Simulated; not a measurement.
**C₃H₄BF: reading failed and doubtful runs**

Aim: try 3 inputs for C₃H₄BF as typed, read how each ends, and find what has to change.

Program: an electronic-structure code, Gaussian basis. Level of theory: the settings change from run to run. These are calculated values, not measurements.

### Step 1. The geometry

The geometry comes from an earlier relaxation with PBE0-D4 in a triple-zeta def2 set; it is a stationary point, not always the lowest conformer.

9 atoms, charge 0, spin multiplicity 1.

Atoms are counted from 1 here; the program's logs count them from 0.

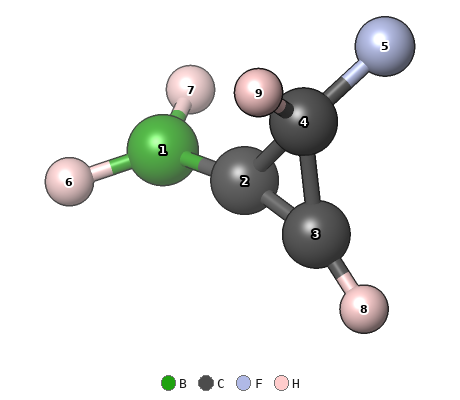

The structure; boron green, carbon dark grey, fluorine light blue, hydrogen pink; atoms are numbered from 1 in the order of the file.

### Step 2. Try 1

Input file in.yaml:

```yaml
crystal:
  periodic: [false, false, false]
  atoms:
    - {symbol: B, position_ang: [-0.487908, 1.180134, -1.057056]}
    - {symbol: C, position_ang: [-0.291296, -0.033190, -0.199630]}
    - {symbol: C, position_ang: [-0.374056, -1.239195, 0.304649]}
    - {symbol: C, position_ang: [0.624628, -0.439375, 0.938156]}
    - {symbol: F, position_ang: [1.953649, -0.672694, 0.661931]}
    - {symbol: H, position_ang: [-1.452026, 1.870598, -0.911909]}
    - {symbol: H, position_ang: [0.360637, 1.485631, -1.838881]}
    - {symbol: H, position_ang: [-0.788128, -2.224977, 0.169772]}
    - {symbol: H, position_ang: [0.543202, 0.026767, 1.915768]}
basis:
  gaussian: {orbitals: STO-3G, final_grid: {core_spheres: 1, valence_spheres: 1, degree: 1}}
hamiltonian: {xc: {name: PBE}}
accuracy: high
```

Started as:

```bash
$ dft run in.yaml --threads 2 --pin off --events-out ev --progress --plain --max-ram 4352MiB
```

What it wrote:

```text
Functional definition: PBE
  name "PBE"
  cite "Perdew, Burke & Ernzerhof, Phys. Rev. Lett. 77, 3865 (1996) doi:10.1103/PhysRevLett.77.3865"
  parent pbe
  parameter kappa = 0.804
  parameter beta = 0.06672455060314922
  exchange = pbe_x(kappa = kappa, mu = beta*pi^2/3)
  correlation = pbe_c(beta = beta)
607 factors; integrals over basis functions are off by at most 2.9e-8 eV
mean field evaluation 1: about -6471.0100 eV, gradient 1.3e1 eV
mean field evaluation 2: about -6470.5317 eV, gradient 1.9e1 eV
mean field evaluation 4: about -6471.5428 eV, gradient 2.3e0 eV
mean field evaluation 8: about -6451.2451 eV, gradient 9.2e0 eV
mean field evaluation 16: about -6451.5692 eV, gradient 3.4e-4 eV
mean field -6451.56920178 eV, -237.0907951348 hartree, gradient 4.4e-8 eV, S^2 0.000000; 0 other end points of the search recorded, 0 dependent functions left out
reference -6451.56920202 eV, -237.0907951437 hartree; 18, 18 occupied and 11, 11 virtual orbitals, 607 factors
Total energy: -6451.56920202 eV, -237.0907951437 hartree
```

Wall time 0.3 s (2 threads of Arm Neoverse V1, shared host).

What is wrong: It ended without an error, which proves nothing about the input. The integration grid is far too coarse. Its energy carries the error of the grid. To mend it, drop final_grid and take the default grid.

### Step 3. Try 2

Input file in.yaml:

```yaml
crystal:
  periodic: [false, false, false]
  atoms:
    - {symbol: B, position_ang: [-0.429170, 1.209842, -1.101032]}
    - {symbol: C, position_ang: [-0.300283, 0.078373, -0.196030]}
    - {symbol: C, position_ang: [-0.528196, -1.153797, 0.367497]}
    - {symbol: C, position_ang: [0.759385, -0.503591, 0.781520]}
    - {symbol: F, position_ang: [2.035087, -0.635310, 0.709103]}
    - {symbol: H, position_ang: [-1.442807, 1.858720, -0.941753]}
    - {symbol: H, position_ang: [0.451604, 1.488539, -1.822873]}
    - {symbol: H, position_ang: [-0.805473, -2.227099, 0.231889]}
    - {symbol: H, position_ang: [0.584749, 0.044292, 2.075257]}
basis:
  gaussian: {orbitals: def2-TZVP}
hamiltonian: {xc: {name: B3LYP}}
accuracy: high
relax: {f_tol: 0.0001, max_steps: 2}
```

The command is unchanged.

What it wrote:

```text
Functional definition: B3LYP
  name "B3LYP"
  cite "Stephens, Devlin, Chabalowski & Frisch, J. Phys. Chem. 98, 11623 (1994) doi:10.1021/j100096a001"
  cite "Becke, Phys. Rev. A 38, 3098 (1988) doi:10.1103/PhysRevA.38.3098"
  cite "Lee, Yang & Parr, Phys. Rev. B 37, 785 (1988) doi:10.1103/PhysRevB.37.785"
  cite "Vosko, Wilk & Nusair, Can. J. Phys. 58, 1200 (1980) doi:10.1139/p80-159"
  parameter a0 = 0.2
  parameter ax = 0.72
  parameter ac = 0.81
  exchange = (1 - a0 - ax)*slater_x + ax*b88_x + a0*exact_x
  correlation = (1 - ac)*vwn_rpa_c + ac*lyp_c
3478 factors; integrals over basis functions are off by at most 2.1e-9 eV
mean field evaluation 1: about -6561.0693 eV, gradient 4.9e1 eV
mean field evaluation 2: about -6557.4272 eV, gradient 6.0e1 eV
mean field evaluation 4: about -6566.9350 eV, gradient 6.2e0 eV
mean field evaluation 8: about -6567.1682 eV, gradient 7.5e-1 eV
mean field evaluation 16: about -6567.1695 eV, gradient 3.7e-5 eV
mean field -6567.16947072 eV, -241.3390266615 hartree, gradient 8.0e-8 eV, S^2 0.000000; 0 other end points of the search recorded, 0 dependent functions left out
the calculation of the forces begins
reference -6567.16951398 eV, -241.3390282512 hartree; 18, 18 occupied and 161, 161 virtual orbitals, 3478 factors
relax step   1: F+E_penalty+E_count = -6567.16947072 eV  Δ(F+E_penalty+E_count) = +0.000e0 eV  max|allowed force component| = 6.074e0 eV/Å  Δτ_max = 0.0000 Å  (34 SCF iters, accepted)
these checks for a lower state are left out or cut short: starts, cluster_reference, orbital_swaps, neighbouring_geometries, increment
3482 factors; integrals over basis functions are off by at most 3.4e-9 eV
mean field evaluation 32: about -6568.8027 eV, gradient 2.5e-8 eV
mean field -6568.80274522 eV, -241.3990483922 hartree, gradient 9.4e-8 eV, S^2 0.000000; 0 other end points of the search recorded, 0 dependent functions left out
the calculation of the forces begins
reference -6568.80278764 eV, -241.3990499513 hartree; 18, 18 occupied and 161, 161 virtual orbitals, 3482 factors
relax step   2: F+E_penalty+E_count = -6568.80274522 eV  Δ(F+E_penalty+E_count) = -1.633e0 eV  max|allowed force component| = 3.296e0 eV/Å  Δτ_max = 0.1705 Å  (44 SCF iters, accepted)
Error: geometry relaxation did not converge after 2 steps: max|allowed force component| = 3.30e0 eV/Å (threshold 1.0e-4). Raise `relax.max_steps` over both its present limit and 2, loosen `relax.f_tol`, or start from a geometry closer to equilibrium. Where this run's directory can be resumed (`checkpoint.write`), a resume goes on for up to `relax.max_steps` more
```

Run time: 40 s. Hardware: 2 threads of Arm Neoverse V1, shared host; peak memory 0.97 GiB.

**Diagnosis.** The run did not converge. The relaxation is allowed too few steps for its threshold. The start was also shaken off the relaxed geometry, so there is far to go. Fix: raise relax.max_steps.

### Step 4. Try 3

Input file in.yaml:

```yaml
crystal:
  periodic: [false, false, false]
  atoms:
    - {symbol: B, position_ang: [-0.487908, 1.180134, -1.057056]}
    - {symbol: C, position_ang: [-0.291296, -0.033190, -0.199630]}
    - {symbol: C, position_ang: [-0.374056, -1.239195, 0.304649]}
    - {symbol: C, position_ang: [0.624628, -0.439375, 0.938156]}
    - {symbol: F, position_ang: [1.953649, -0.672694, 0.661931]}
    - {symbol: H, position_ang: [-1.452026, 1.870598, -0.911909]}
    - {symbol: H, position_ang: [0.360637, 1.485631, -1.838881]}
    - {symbol: H, position_ang: [-0.788128, -2.224977, 0.169772]}
    - {symbol: H, position_ang: [0.543202, 0.026767, 1.915768]}
basis:
  gaussian: {orbitals: x2c-TZVPPall}
magnetization: {spin_polarized: true, initial_magnetization: 1}
hamiltonian: {xc: {name: r2SCAN}}
output: {forces: true}
```

Launched as before.

What it wrote:

```text
Error: a molecule whose nuclei and cores have a total charge of 36 cannot have a net charge of 0 together with 1 unpaired electrons
```

Wall time 0.05 s (2 threads of Arm Neoverse V1, shared host).

Diagnosis: Refused before any calculation. The number of unpaired electrons doesn't fit the electron count. To mend it, make charge and initial_magnetization agree: an even electron count takes an even number of unpaired electrons.

### Step 5. How the tries ended

```tsv
try	level	ended	cause	time
1	PBE/STO-3G	converged	the integration grid is far too coarse	0.3 s
2	B3LYP/def2-TZVP	not converged	the relaxation is allowed too few steps for its threshold	40 s
3	r2SCAN/x2c-TZVPPall	refused	the number of unpaired electrons doesn't fit the electron count	0.05 s
```

**Reading.** 1 converged, 1 not converged, 1 refused. A refusal costs next to no computing time. The dangerous case is the input that converges on a wrong geometry, charge, spin, basis or grid: often only a look at the input shows it.
